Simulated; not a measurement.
# Molecular dynamics of Pnma (COD entry) SnSO4, displaced supercell (96 atoms), part 2 of 3

Wanted: a short trajectory of Pnma (COD entry) SnSO4, displaced supercell (96 atoms) with its pair distributions.

Kohn-Sham DFT, PBE, PAW (set soft_2), plane waves.

The cell: 16 Sn, 16 S and 64 O. The Brillouin zone is sampled at Γ only, in a cell whose shortest periodic width is 9 Å.

So far. Step 2 (Single point at the start): The r.m.s. force component of 0.95 eV/Å and the pressure of -0.51 GPa set the starting point.

## Step 3: Dynamics at 400 K

A Nosé–Hoover thermostat steers the temperature while disturbing the dynamics little. The time step is 1.0 fs.

The input, input.yaml:

```yaml
crystal:
  lattice:
    - [8.799, 0.0, 0.0]
    - [0.0, 10.638, 0.0]
    - [0.0, 0.0, 14.23]
  atoms:
    [... the 96 atom lines of step 2 ...]
kpoints:
  mp_grid: { grid: [1, 1, 1] }
hamiltonian:
  xc: pbe
scf:
  occupations: { method: fermi_dirac, width: 0.05 }
output:
  forces: true
  stress: true
md:
  timestep: 1.0
  n_steps: 190
  ensemble: nvt_nose_hoover
  temperature: 400
  initial_velocities: maxwell_boltzmann
  seed: 6928
```

Run with:

```sh
$ dft run input.yaml --threads 4 --pin off --max-ram 8192MiB --backend cpu --events-out ev --progress --plain --runs-dir out
```

Numbers of over 12 decimals in the logs are rounded to 6 here.

What it wrote:

```text
Warning: md: disabling space-group detection — thermal motion breaks the input geometry's symmetry, so no spatial operation reduces the k-mesh or symmetrises the density; time reversal is kept, so that k and −k are solved as one point where they differ and the mesh holds both, and exact exchange and, on two spinor components, a DFT+U term hold to it where the run has them: [...]
Warning: output.stress: scf.convergence.dr2_threshold = 9.6e-8 eV (the default of an md: trajectory) is looser than the 9.6e-9 eV advised for a printed stress (1e-10 eV for each atom of the cell: 96). What an SCF threshold leaves in a stress goes as its square root, and in the free energy as the threshold itself, and one threshold admits the most on a small cell: [...]
[...]
Crystal: 96 atoms, lattice volume = 1331.982 Å³
Basis set: ecut = 420 eV, 25989 PW (Γ), exchange–correlation on 120×144×192 points (8 copies of the dense FFT grid, shifted against one another)
Bands: 448, of which v1, the nominal top of the filled ones, is band 352 counted from 1 (351 counted from 0)
Symmetry: 1 space group operations
k-points: 1
[...]
SCF iter   1: F=—  HF=-147103.607913 eV  |F-HF|=—  |Δ(HF+E_count)|=         —  Δρ=2.89e-3  dr2=1.35e-1  ethr=1.77e-3  ⟨swp⟩=5.0  Hψ=1962  notcnv=0  defer=52
[...]
SCF iter   9: F=-147103.570468 eV  HF=-147103.570468 eV  |F-HF|=1.62e-8  |Δ(HF+E_count)|=   1.02e-7  Δρ=1.32e-6  dr2=2.00e-8  ethr=1.36e-11  ⟨swp⟩=2.0  Hψ=1385  notcnv=0
SCF 1 converged in 9 iterations: F = -147103.570468 eV  dr2 = 2.00e-8
[...]
md step     0: t =     0.00 fs  T =   400.0 K  F+E_penalty+E_count = -147103.57046841 eV  E_kin = 4.911880 eV  conserved = -147098.65858845 eV  P_inst = -0.1158 GPa  (9 SCF iters)
[... from here on, the SCF cycles and remarks between the steps are left out ...]
md step     1: t =     1.00 fs  T =   399.4 K  F+E_penalty+E_count = -147103.56334623 eV  E_kin = 4.904929 eV  conserved = -147098.65841704 eV  P_inst = -0.0763 GPa  (8 SCF iters)
md step     2: t =     2.00 fs  T =   400.0 K  F+E_penalty+E_count = -147103.57025668 eV  E_kin = 4.911865 eV  conserved = -147098.65839295 eV  P_inst = -0.0020 GPa  (8 SCF iters)
md step     3: t =     3.00 fs  T =   401.7 K  F+E_penalty+E_count = -147103.59174625 eV  E_kin = 4.933180 eV  conserved = -147098.65856850 eV  P_inst = 0.1050 GPa  (8 SCF iters)
md step     4: t =     4.00 fs  T =   404.4 K  F+E_penalty+E_count = -147103.62527228 eV  E_kin = 4.966321 eV  conserved = -147098.65895030 eV  P_inst = 0.2425 GPa  (8 SCF iters)
md step     5: t =     5.00 fs  T =   407.6 K  F+E_penalty+E_count = -147103.66514598 eV  E_kin = 5.005637 eV  conserved = -147098.65949242 eV  P_inst = 0.4079 GPa  (4 SCF iters)
md step     6: t =     6.00 fs  T =   410.7 K  F+E_penalty+E_count = -147103.70325793 eV  E_kin = 5.043095 eV  conserved = -147098.66011193 eV  P_inst = 0.5987 GPa  (4 SCF iters)
md step     7: t =     7.00 fs  T =   412.8 K  F+E_penalty+E_count = -147103.73035990 eV  E_kin = 5.069530 eV  conserved = -147098.66071800 eV  P_inst = 0.8114 GPa  (4 SCF iters)
md step     8: t =     8.00 fs  T =   413.4 K  F+E_penalty+E_count = -147103.73750937 eV  E_kin = 5.076072 eV  conserved = -147098.66123161 eV  P_inst = 1.0418 GPa  (3 SCF iters)
md step     9: t =     9.00 fs  T =   411.7 K  F+E_penalty+E_count = -147103.71736874 eV  E_kin = 5.055458 eV  conserved = -147098.66157837 eV  P_inst = 1.2848 GPa  (4 SCF iters)
md step    10: t =    10.00 fs  T =   407.4 K  F+E_penalty+E_count = -147103.66533663 eV  E_kin = 5.003166 eV  conserved = -147098.66168409 eV  P_inst = 1.5337 GPa  (8 SCF iters)
md step    11: t =    11.00 fs  T =   400.5 K  F+E_penalty+E_count = -147103.58067986 eV  E_kin = 4.918550 eV  conserved = -147098.66147317 eV  P_inst = 1.7808 GPa  (4 SCF iters)
md step    12: t =    12.00 fs  T =   391.4 K  F+E_penalty+E_count = -147103.46769985 eV  E_kin = 4.805991 eV  conserved = -147098.66088420 eV  P_inst = 2.0171 GPa  (4 SCF iters)
md step    13: t =    13.00 fs  T =   380.8 K  F+E_penalty+E_count = -147103.33650153 eV  E_kin = 4.675599 eV  conserved = -147098.65993536 eV  P_inst = 2.2329 GPa  (4 SCF iters)
md step    14: t =    14.00 fs  T =   369.9 K  F+E_penalty+E_count = -147103.20253975 eV  E_kin = 4.542703 eV  conserved = -147098.65877537 eV  P_inst = 2.4181 GPa  (3 SCF iters)
md step    15: t =    15.00 fs  T =   360.4 K  F+E_penalty+E_count = -147103.08424782 eV  E_kin = 4.425489 eV  conserved = -147098.65767180 eV  P_inst = 2.5634 GPa  (4 SCF iters)
md step    16: t =    16.00 fs  T =   353.5 K  F+E_penalty+E_count = -147102.99889250 eV  E_kin = 4.340939 eV  conserved = -147098.65692828 eV  P_inst = 2.6615 GPa  (4 SCF iters)
md step    17: t =    17.00 fs  T =   350.2 K  F+E_penalty+E_count = -147102.95795937 eV  E_kin = 4.300339 eV  conserved = -147098.65675587 eV  P_inst = 2.7082 GPa  (3 SCF iters)
md step    18: t =    18.00 fs  T =   350.7 K  F+E_penalty+E_count = -147102.96400821 eV  E_kin = 4.306238 eV  conserved = -147098.65717180 eV  P_inst = 2.7033 GPa  (3 SCF iters)
md step    19: t =    19.00 fs  T =   354.4 K  F+E_penalty+E_count = -147103.01042463 eV  E_kin = 4.352204 eV  conserved = -147098.65799685 eV  P_inst = 2.6503 GPa  (4 SCF iters)
md step    20: t =    20.00 fs  T =   360.4 K  F+E_penalty+E_count = -147103.08403123 eV  E_kin = 4.425328 eV  conserved = -147098.65895914 eV  P_inst = 2.5560 GPa  (8 SCF iters)
md step    21: t =    21.00 fs  T =   367.3 K  F+E_penalty+E_count = -147103.16916714 eV  E_kin = 4.510186 eV  conserved = -147098.65981498 eV  P_inst = 2.4289 GPa  (4 SCF iters)
md step    22: t =    22.00 fs  T =   374.0 K  F+E_penalty+E_count = -147103.25149176 eV  E_kin = 4.592573 eV  conserved = -147098.66041759 eV  P_inst = 2.2786 GPa  (3 SCF iters)
md step    23: t =    23.00 fs  T =   379.6 K  F+E_penalty+E_count = -147103.32039934 eV  E_kin = 4.661912 eV  conserved = -147098.66072310 eV  P_inst = 2.1143 GPa  (4 SCF iters)
[...]
md step   183: t =   183.00 fs  T =   357.2 K  F+E_penalty+E_count = -147101.82025209 eV  E_kin = 4.386604 eV  conserved = -147098.65637516 eV  P_inst = 1.5698 GPa  (4 SCF iters)
md step   184: t =   184.00 fs  T =   357.2 K  F+E_penalty+E_count = -147101.81344007 eV  E_kin = 4.385826 eV  conserved = -147098.65662161 eV  P_inst = 1.8149 GPa  (4 SCF iters)
md step   185: t =   185.00 fs  T =   357.7 K  F+E_penalty+E_count = -147101.81426213 eV  E_kin = 4.392589 eV  conserved = -147098.65697411 eV  P_inst = 2.0682 GPa  (4 SCF iters)
md step   186: t =   186.00 fs  T =   358.5 K  F+E_penalty+E_count = -147101.81752234 eV  E_kin = 4.401731 eV  conserved = -147098.65740638 eV  P_inst = 2.3245 GPa  (3 SCF iters)
md step   187: t =   187.00 fs  T =   358.9 K  F+E_penalty+E_count = -147101.81687773 eV  E_kin = 4.406978 eV  conserved = -147098.65784900 eV  P_inst = 2.5789 GPa  (4 SCF iters)
md step   188: t =   188.00 fs  T =   358.5 K  F+E_penalty+E_count = -147101.80589753 eV  E_kin = 4.401991 eV  conserved = -147098.65820036 eV  P_inst = 2.8263 GPa  (3 SCF iters)
md step   189: t =   189.00 fs  T =   356.8 K  F+E_penalty+E_count = -147101.77963701 eV  E_kin = 4.381922 eV  conserved = -147098.65834843 eV  P_inst = 3.0608 GPa  (4 SCF iters)
md step   190: t =   190.00 fs  T =   353.8 K  F+E_penalty+E_count = -147101.73633955 eV  E_kin = 4.345079 eV  conserved = -147098.65821148 eV  P_inst = 3.2761 GPa  (8 SCF iters)
SCF converged after 8 iterations
Free energy (F): -147101.736340 eV
[...]
Internal energy: -147101.736340 eV  (E = F + TS)
E sigma→0 (E₀):  -147101.736340 eV
Fermi energy:    7.382452 eV
[...]
--- Forces (eV/Å), atoms counted from 1 ---
  atom   1  Sn    -0.08485805    -0.39812093    -0.05513882
  atom   2  Sn    -0.43230235     0.50864984     0.35135717
  atom   3  Sn    -0.21436148     0.02975290    -0.29529251
  atom   4  Sn     0.36529420     0.07110145    -0.04572911
  atom   5  S     -1.67391537     0.49988428    -0.59928357
  atom   6  S      2.24564157     0.94910143    -0.87886645
  atom   7  S      0.94482594    -1.41733399    -0.75057931
  atom   8  S      1.34440170     0.01015798    -3.48776420
  atom   9  O     -1.18782688     0.00003094    -0.60119586
  atom  10  O      0.22441239     0.28993192     0.03686151
  atom  11  O      0.48762717     0.30806165     1.06192978
  atom  12  O     -2.03268876    -0.23808193     1.36013140
  atom  13  O      1.13787887    -0.03221467    -0.07160927
  atom  14  O     -0.76040920     0.51358960     0.04897154
[...]
atom  95  O      0.69413751     0.32992583     0.55546659
  atom  96  O      0.38321615    -0.90040521     0.87204234
  max |Σ_I F_I| component: 3.94e-5 eV/Å
--- Stress (GPa, compression-positive) ---
        2.932057      -0.154270       0.619627
       -0.154270       3.327399       0.325944
        0.619627       0.325944       2.512594
  P = ⅓ Tr σ = 2.9240 GPa (29.240 kbar)
--- MD trajectory: 190 steps, t = 0.0 → 190.0 fs ---
  final state: T = 353.8 K   F+E_penalty+E_count = -147101.73633955 eV   E_kin = 4.345079 eV
  conserved energy: peak-to-peak 7.623e-3 eV (7.941e-5 eV/atom) over 190.0 fs
```

Wall time 31 min (4 threads of Arm Neoverse V2, shared host); peak memory 2 GiB; 2 h of CPU time.

The program notes that the SCF threshold is loose for the stress and it switched symmetry off.

Rows from the run:

| time (fs) | T (K) | potential (meV/atom) | conserved (meV/atom) |
| --- | --- | --- | --- |
| 0.0 | 400 | 0.0 | 0.00 |
| 13.0 | 381 | 2.4 | -0.01 |
| 25.0 | 386 | 1.8 | -0.02 |
| 38.0 | 326 | 9.7 | 0.01 |
| 51.0 | 305 | 12.7 | 0.01 |
| 63.0 | 310 | 12.7 | -0.01 |
| 76.0 | 285 | 16.9 | -0.02 |
| 89.0 | 350 | 9.9 | -0.04 |
| 101.0 | 309 | 16.7 | 0.01 |
| 114.0 | 352 | 13.0 | 0.02 |
| 127.0 | 336 | 16.8 | 0.03 |
| 139.0 | 388 | 11.3 | 0.00 |
| 152.0 | 376 | 13.8 | 0.00 |
| 165.0 | 301 | 24.2 | 0.03 |
| 177.0 | 374 | 15.7 | 0.01 |
| 190.0 | 354 | 19.1 | 0.00 |

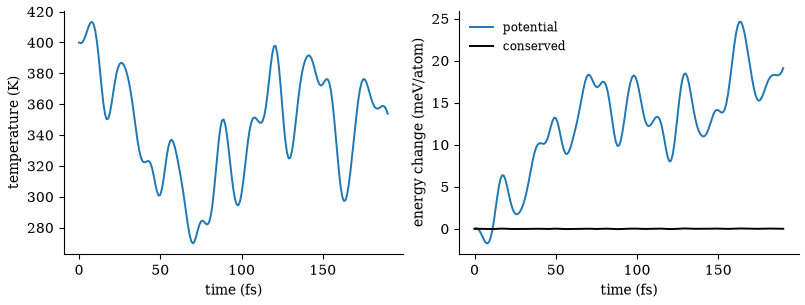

Temperature and energies against time.

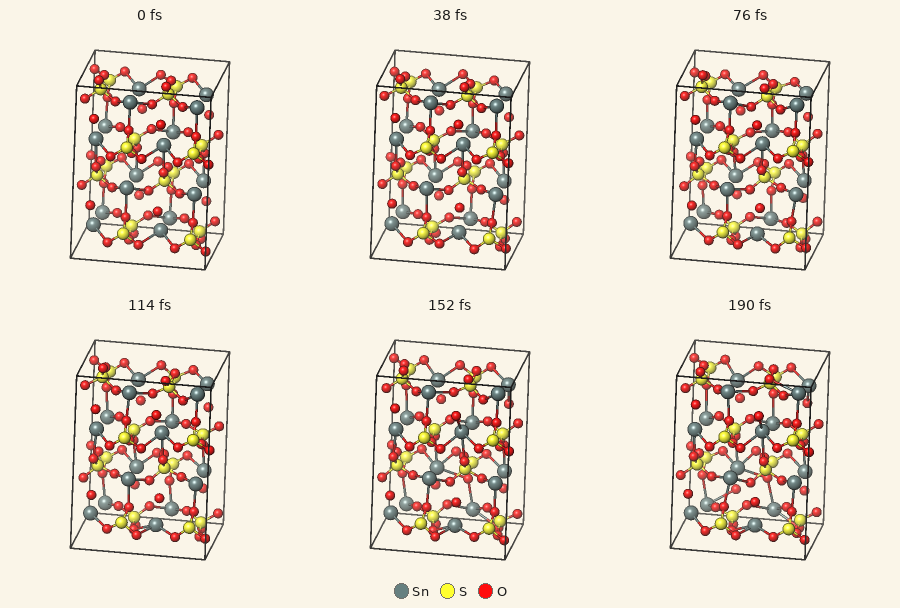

6 frames of the run. Bonds to atoms that aren't drawn are left out.

Mean square displacement from the first frame to the last: Sn 0.10 Å², S 0.028 Å², O 0.057 Å².

The mean square displacement by time lag:

| time lag (fs) | O (Å²) | S (Å²) | Sn (Å²) |
| --- | --- | --- | --- |
| 1.0 | 5.3e-5 | 3.1e-5 | 6.9e-6 |
| 4.0 | 8.2e-4 | 4.8e-4 | 1.1e-4 |
| 12.0 | 0.00640 | 0.00332 | 9.7e-4 |
| 16.0 | 0.0102 | 0.00478 | 0.00172 |
| 24.0 | 0.0178 | 0.00670 | 0.00378 |
| 28.0 | 0.0216 | 0.00753 | 0.00509 |
| 32.0 | 0.0256 | 0.00874 | 0.00656 |
| 40.0 | 0.0343 | 0.0125 | 0.00997 |
| 44.0 | 0.0386 | 0.0147 | 0.0119 |
| 51.0 | 0.0450 | 0.0177 | 0.0155 |
| 55.0 | 0.0481 | 0.0189 | 0.0177 |
| 63.0 | 0.0541 | 0.0218 | 0.0224 |
| 67.0 | 0.0574 | 0.0237 | 0.0248 |
| 71.0 | 0.0610 | 0.0260 | 0.0273 |
| 79.0 | 0.0685 | 0.0303 | 0.0325 |
| 83.0 | 0.0717 | 0.0317 | 0.0351 |
| 91.0 | 0.0768 | 0.0328 | 0.0404 |
| 95.0 | 0.0786 | 0.0329 | 0.0431 |

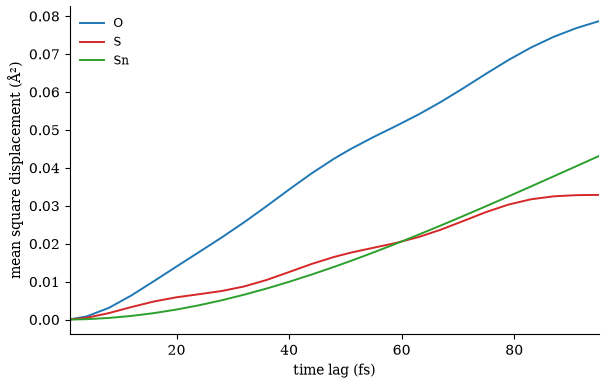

Mean square displacement against time lag.

Over the second half of 190 fs the temperature averages 353 K with swings of 28 K r.m.s. The conserved energy stays within 0.079 meV/atom, peak to peak. From first frame to last Sn has the largest mean square displacement, 0.10 Å² at the end; the farthest move is 0.59 Å. The run spans 0.19 ps, too short for its means to be equilibrium values.

## Step 4: Structure statistics late in the run

The g(r) is a mean over the second half.

Density 4.28 g/cm³, 13.87 Å³ an atom.

Mean of 13 frames. g(r), total and by pair (bins of 0.2 Å):

| r (Å) | total | O-O | O-S | O-Sn | S-S | S-Sn | Sn-Sn |
| --- | --- | --- | --- | --- | --- | --- | --- |
| 1.40 | 1.73 | 0.00 | 7.80 | 0.00 | 0.00 | 0.00 | 0.00 |
| 1.60 | 1.54 | 0.00 | 6.95 | 0.00 | 0.00 | 0.00 | 0.00 |
| 1.80 | 0.00 | 0.00 | 0.00 | 0.00 | 0.00 | 0.00 | 0.00 |
| 2.00 | 0.00 | 0.00 | 0.00 | 0.00 | 0.00 | 0.00 | 0.00 |
| 2.20 | 0.33 | 0.01 | 0.00 | 1.46 | 0.00 | 0.00 | 0.00 |
| 2.40 | 2.07 | 3.40 | 0.00 | 2.53 | 0.00 | 0.00 | 0.00 |
| 2.60 | 0.61 | 0.92 | 0.00 | 0.92 | 0.00 | 0.00 | 0.00 |
| 2.80 | 0.75 | 0.90 | 0.00 | 1.56 | 0.00 | 0.00 | 0.00 |
| 3.00 | 1.27 | 1.53 | 0.11 | 2.41 | 0.00 | 0.48 | 0.00 |
| 3.20 | 1.45 | 1.67 | 0.49 | 1.83 | 0.00 | 3.44 | 0.00 |
| 3.40 | 1.01 | 0.80 | 1.14 | 0.98 | 0.00 | 3.28 | 0.00 |
| 3.60 | 0.68 | 0.38 | 0.73 | 0.70 | 0.00 | 3.47 | 0.00 |
| 3.80 | 0.68 | 0.46 | 0.98 | 0.25 | 1.06 | 3.20 | 0.00 |
| 4.00 | 0.91 | 0.54 | 1.80 | 0.46 | 2.81 | 1.50 | 0.17 |
| 4.20 | 1.18 | 0.65 | 2.53 | 0.89 | 0.39 | 1.44 | 1.46 |
| 4.40 | 1.25 | 1.05 | 1.48 | 1.15 | 1.83 | 0.54 | 4.37 |
| 4.60 | 1.09 | 1.27 | 0.47 | 1.35 | 1.36 | 0.18 | 2.92 |
| 4.80 | 0.89 | 1.01 | 0.38 | 1.46 | 0.03 | 0.00 | 0.90 |
| 5.00 | 0.93 | 1.28 | 0.11 | 1.42 | 0.18 | 0.12 | 0.29 |
| 5.20 | 1.17 | 1.72 | 0.37 | 0.87 | 2.52 | 0.49 | 1.13 |
| 5.40 | 1.30 | 1.53 | 1.41 | 0.37 | 4.93 | 0.56 | 2.00 |
| 5.60 | 1.00 | 1.05 | 1.85 | 0.28 | 1.41 | 0.02 | 0.89 |
| 5.80 | 0.82 | 0.77 | 1.54 | 0.53 | 0.13 | 0.05 | 0.25 |
| 6.00 | 0.77 | 0.69 | 1.18 | 0.79 | 0.00 | 0.10 | 0.88 |
| 6.20 | 0.84 | 0.62 | 1.06 | 1.16 | 0.00 | 0.91 | 0.93 |
| 6.40 | 0.92 | 0.58 | 1.31 | 1.19 | 0.00 | 1.16 | 1.29 |
| 6.60 | 1.04 | 0.70 | 1.53 | 1.18 | 0.22 | 1.74 | 0.91 |
| 6.80 | 1.08 | 1.18 | 0.61 | 1.19 | 0.91 | 1.73 | 1.41 |

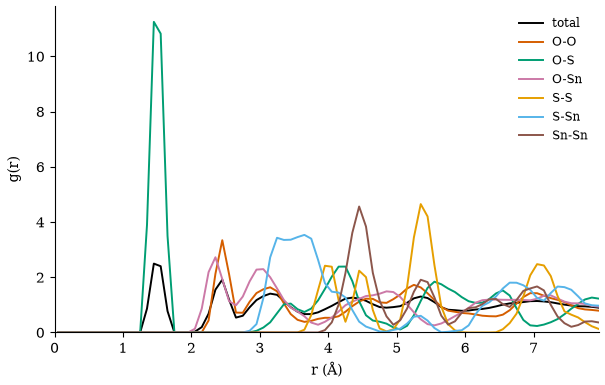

Pair distribution functions, lightly smoothed.

[end of part 2 of 3]

[Logs are printed without paths, hosts, clocks, repeated set-up lines and the standing remarks that a program may print on its own settings, such as how far it seeks lower states.]

[Hosts, paths, dates, database ids (printed as entryN), source tags and the programs' standing remarks are cut or masked in the printed files.]
